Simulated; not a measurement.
# The crystal structure of SbSI

SbSI, orthorhombic, space group Pnma (No. 62), a = 8.456 Å, b = 4.037 Å and c = 10.179 Å. This is the relaxed structure, by PBEsol.

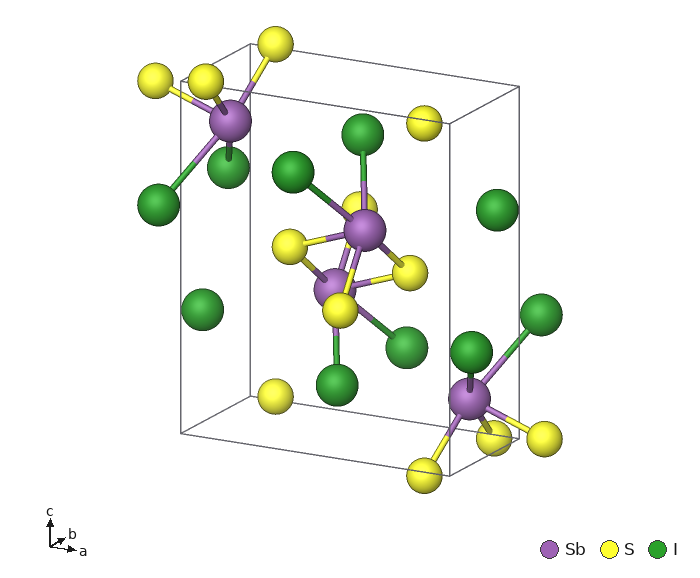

Thin lines mark the conventional cell. Atoms beyond the cell are drawn where they complete the neighbours of those inside.

Each Sb has three S and two I neighbours, three at 2.50–2.68 Å and two at 3.11 Å, at the corners of a distorted square pyramid. Each S is bound to three Sb. Each I is bound to two Sb. The bonds drawn link the atoms into chains.

The conventional cell holds 4 formula units in 347.5 Å³, which makes a density of 5.37 g/cm³.

Measured cost: 9.5 s on 1 × NVIDIA GB200 (shared by up to 2 runs) with 16 threads of Arm Neoverse V2, shared host (cell relaxation, PBEsol, SbSI, 12 atoms, k-mesh 4×6×4, cutoff 420 eV).
